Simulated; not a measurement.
## Single-point calculation, with input and output: BrCl (charge −0.1)

The run: single-point calculation of BrCl (4 atoms in the cell, total charge −0.1). Method and program: DFT PBE, scalar-relativistic, plane waves, PAW, no spin polarisation.

The structure derives from a Materials Project entry. Figures and captions count atoms from 1; the log counts them from 0 in places.

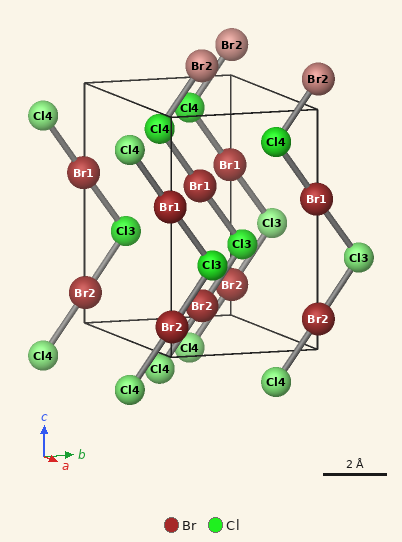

The input geometry (ball-and-stick view of the cell 2 times as large as that of the calculation, set on its symmetry axes, seen slightly off an axis; neighbours outside the cell are drawn fainter; atoms are numbered from 1 in the order of the input). Near neighbours in the crystal (not all of them lie inside the picture): Br has 2 Cl at 2.38 to 2.45 Å; Cl has 2 Br at 2.38 to 2.45 Å.

### Results in brief

```csv
quantity,value
outcome,converged
space group (tolerance 0.01 Å),Cmc2₁ (36)
electrons treated,28.100
free energy,−7725.4690 eV
Fermi energy,1.340 eV
gap on the k-point mesh,none (metallic)
pressure,0.49 GPa
largest force (length of the vector),0.110 eV/Å
hardware,"1 thread of Arm Neoverse N1, 98 GiB of memory available, shared host"
wall time,66 s
peak memory,0.42 GiB
```

### The input
```yaml
crystal:
  lattice:
    - [4.025536, -2.515069, 0.0]
    - [4.025536, 2.515069, 0.0]
    - [0.0, 0.0, 7.821123]
  atoms:
    - { symbol: Br, position: [0.993857, 0.006143, 0.373476] }
    - { symbol: Br, position: [0.006143, 0.993857, 0.873476] }
    - { symbol: Cl, position: [0.282506, 0.717494, 0.626524] }
    - { symbol: Cl, position: [0.717494, 0.282506, 0.126524] }
total_charge: -0.1
basis:
  ecutwfc: 420
  fft_grid_basis: typed
kpoints:
  mp_grid: { grid: [8, 8, 4] }
hamiltonian:
  xc: pbe
  pseudopotentials: { kind: paw }
scf:
  occupations: { method: gaussian, width: 0.05 }
output:
  forces: true
  stress: true
  eigenvalues: true
  bader: true
  write_density: true
  volumetric_format: npy
```

Command:
```bash
dft run input.yaml --threads 1 --pin off --max-ram 2560MiB --backend cpu --events-out ev --progress --plain --runs-dir out
```

### Log
```
Engine: dft, aarch64-unknown-linux-gnu
Pseudopotentials: kind: paw
Pseudopotential: Br, paw, valence charge 7, recommended cutoff 420 eV (normal), Br.paw
Pseudopotential: Cl, paw, valence charge 7, recommended cutoff 420 eV (normal), Cl.paw
Functional definition: PBE
  parameter kappa = 0.804
  parameter beta = 0.06672455060314922
  exchange = pbe_x(kappa = kappa, mu = beta*pi^2/3)
  correlation = pbe_c(beta = beta)
Crystal: 4 atoms, lattice volume = 158.370 Å³
Basis set: ecut = 420 eV, 3107 PW (Γ), exchange–correlation on 64×64×108 points (8 copies of the dense FFT grid, shifted against one another)
Bands: 19, of which v1, the nominal top of the filled ones, is band 14 counted from 1 (13 counted from 0)
Symmetry: 4 space group operations
Space group: Cmc21 (ITA 36), of the structure as read, at distance tolerance 5.4e-5 Å
k-points: 63 of 256 (time reversal used)
Non-local potential: Br, projectors of the file, l = 0: 2, l = 1: 2, l = 2: 2
Non-local potential: Cl, projectors of the file, l = 0: 2, l = 1: 2, l = 2: 2
PAW form: soft (Blöchl's): semilocal exchange-correlation on the pseudo side does not see the compensation charge
PAW one-centre angular grid: Br, 110 points (default); XC on 64 Gauss nodes
PAW one-centre angular grid: Cl, 110 points (default); XC on 64 Gauss nodes
Initial density: superposition of atomic densities (neutral atoms scaled as one to the charged cell's electrons: chi_scale 0, normalization atom), corrected by the library's trained network
Initial wavefunctions: pseudopotential atomic-orbital guess
Functional: x = pbe(κ = 0.804, μ = 0.2195149727645171), c = pbe(β = 0.06672455060314922)
SCF iter   1: F=—  HF=-7725.470659 eV  |F-HF|=—  |Δ(HF+E_count)|=         —  Δρ=2.51e-3  dr2=1.21e-2  ethr=1.77e-3  ⟨swp⟩=6.3  Hψ=6802  notcnv=0
preconditioner: auto → LDOS  [metal: Δε(μ)=0.011 eV  Ē_g=9.613 eV  σ=0.050 eV  W_gap=0.12  n_scr=22 (ndim 8)  ℏωp=14.5 eV  f_vac=0.199  D(μ)=3.86/eV (n_scr^D=22)  β→1.0]
SCF iter   2: F=—  HF=-7725.470011 eV  |F-HF|=—  |Δ(HF+E_count)|=   6.47e-4  Δρ=1.56e-3  dr2=3.00e-3  ethr=4.31e-5  ⟨swp⟩=2.0  Hψ=2869  notcnv=0  defer=14
SCF iter   3: F=—  HF=-7725.469635 eV  |F-HF|=—  |Δ(HF+E_count)|=   3.76e-4  Δρ=8.79e-4  dr2=2.02e-3  ethr=1.07e-5  ⟨swp⟩=2.1  Hψ=1840  notcnv=0  defer=14
SCF iter   4: F=—  HF=-7725.469244 eV  |F-HF|=—  |Δ(HF+E_count)|=   3.92e-4  Δρ=5.55e-4  dr2=6.37e-4  ethr=7.20e-6  ⟨swp⟩=2.0  Hψ=1812  notcnv=0  defer=14
SCF iter   5: F=—  HF=-7725.469063 eV  |F-HF|=—  |Δ(HF+E_count)|=   1.81e-4  Δρ=1.17e-4  dr2=2.62e-5  ethr=2.27e-6  ⟨swp⟩=2.7  Hψ=2018  notcnv=0  defer=14
SCF iter   6: F=—  HF=-7725.469043 eV  |F-HF|=—  |Δ(HF+E_count)|=   1.98e-5  Δρ=2.21e-5  dr2=9.39e-7  ethr=9.32e-8  ⟨swp⟩=2.9  Hψ=2154  notcnv=0  defer=14
SCF iter   7: F=—  HF=-7725.469043 eV  |F-HF|=—  |Δ(HF+E_count)|=   3.14e-8  Δρ=1.00e-5  dr2=2.18e-7  ethr=3.34e-9  ⟨swp⟩=2.0  Hψ=1835  notcnv=0  defer=14
SCF iter   8: F=-7725.469043 eV  HF=-7725.469043 eV  |F-HF|=6.37e-10  |Δ(HF+E_count)|=   3.21e-8  Δρ=2.34e-6  dr2=1.10e-8  ethr=3.56e-10  ⟨swp⟩=6.7  Hψ=5574  notcnv=0
SCF 1 converged in 8 iterations: F = -7725.469043 eV  dr2 = 1.10e-8
  greatest PAW one-centre occupation: 0.933 electrons in one spin orbital (limit 2), on the Br atom at site 1 (counted from 0), in its partial waves of l = 0
```

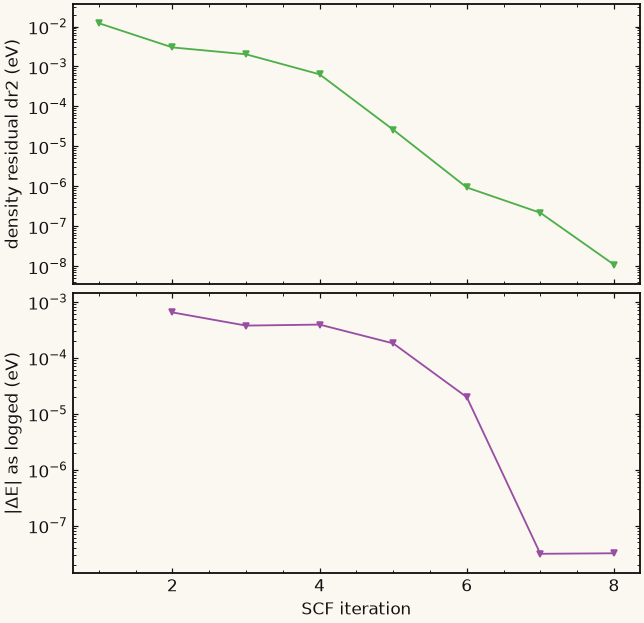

Convergence of the self-consistent field: density residual dr2 and size of the energy change against the SCF iteration. The residual falls at every step.

```
SCF converged after 8 iterations
Free energy (F): -7725.469043 eV
Harris-Foulkes:  -7725.469043 eV  (|F-HF|=6.37e-10)
Internal energy: -7725.464187 eV  (E = F + TS)
E sigma→0 (E₀):  -7725.466615 eV
Entropy (-TS):   -0.004856 eV (-1.214 meV/atom)
Fermi energy:    1.339828 eV
--- Per-component energies (eV) ---
  E_band       = -173.017215
  E_kinetic    = 582.033227
  E_local      = -1287.654859  (includes V_loc(G=0)·N_el)
  E_nonlocal   = 198.267673
  E_hartree    = 398.201699
  E_xc         = -738.109233
  E_vxc        = -444.666551  (∫ρ·V_xc dr)
  E_paw        = -5812.358999  (= ΣΔE_a)
  E_vpaw       = -17.398005  (= ΣTr[D̂ρ^β])
  E_aug_tail   = 0.000185  (compensation charges beyond the density's cutoff)
  E_ewald      = -1065.843879
  E_smearing   = -0.004856  (= −TS)
  E_closure    = 0.000000  (closes the sum)
  E_deformation_potential = -0.626209  (in the stress; not in F)
  Σ components = -7725.469043   (vs F -7725.469043, Δ=0.00e0)
--- Forces (eV/Å), atoms counted from 1 ---
  atom   1  Br     0.00000000    -0.04952348     0.05209320
  atom   2  Br     0.00000000     0.04952348     0.05209320
  atom   3  Cl     0.00000000    -0.09660746    -0.05209299
  atom   4  Cl     0.00000000     0.09660746    -0.05209299
  max |Σ_I F_I| component: 4.27e-7 eV/Å
--- Stress (GPa, compression-positive) ---
        0.011641       0.000000       0.000000
        0.000000       0.383553       0.000000
        0.000000       0.000000       1.074393
  P = ⅓ Tr σ = 0.4899 GPa (4.899 kbar)
--- Band table (eV; the first three rows and the last of 63) ---
  k-point 0: bands = ["-16.3747", "-15.2548", "-14.5654", "-12.7422", "-6.0628", "-4.6599", "-3.1003", "-2.6676", "-2.5681", "-2.3883", "-2.0143", "-1.4843", "-1.3985", "-0.6136", "1.3698", "2.3203", "4.9314", "6.4323", "7.7843"]
  k-point 1: bands = ["-16.2816", "-15.5936", "-14.1368", "-12.9543", "-5.8525", "-4.8574", "-3.0293", "-2.7646", "-2.7187", "-2.5560", "-1.6718", "-1.3760", "-1.2936", "-0.7081", "1.3374", "2.0295", "5.1826", "6.2955", "8.0511"]
  k-point 2: bands = ["-16.0100", "-16.0100", "-13.4875", "-13.4875", "-5.3523", "-5.3523", "-2.8298", "-2.8298", "-2.8118", "-2.8118", "-1.3891", "-1.3891", "-0.9640", "-0.9640", "1.5269", "1.5269", "5.7610", "5.7610", "8.5468"]
  k-point 62: bands = ["-15.9719", "-15.9719", "-13.4825", "-13.4825", "-5.3799", "-5.3799", "-3.3826", "-3.3826", "-2.8864", "-2.8864", "-1.3865", "-1.3865", "-1.0505", "-1.0505", "1.5337", "1.5337", "8.1094", "8.1094", "8.5975"]
--- Bader charges: 4 sites ---
  site symbol  charge [e]  shift [e]
     0     Br      0.1483     0.0007
     1     Br      0.1482     0.0007
     2     Cl     -0.1983     0.0007
     3     Cl     -0.1982     0.0007
  estimated error of the sums over rays = 2.5e-4 e
```

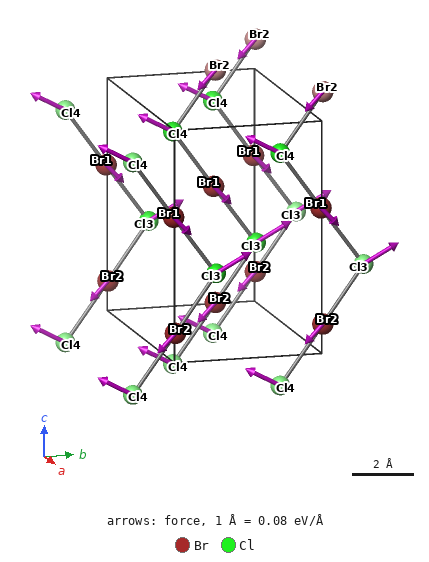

Forces on the atoms as pink arrows (ball-and-stick view of the cell 2 times as large as that of the calculation, set on its symmetry axes, seen slightly off an axis; neighbours outside the cell are drawn fainter; atoms are numbered from 1 in the order of the input). The largest act on Cl3, Cl4 (0.11 eV/Å); Br1, Br2 (0.07 eV/Å). The geometry is not a stationary point of this energy.

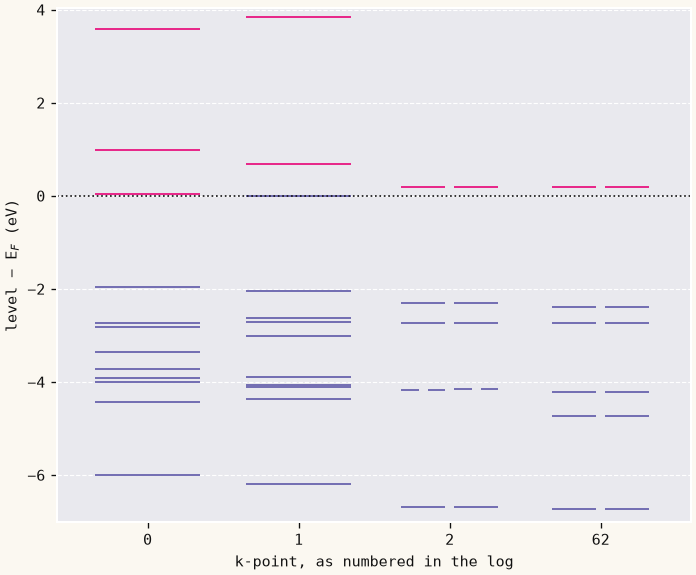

Kohn–Sham levels near the Fermi level (dotted) at the few k-points that the log prints; levels within 0.02 eV of each other stand side by side. The system is metallic on the full mesh.
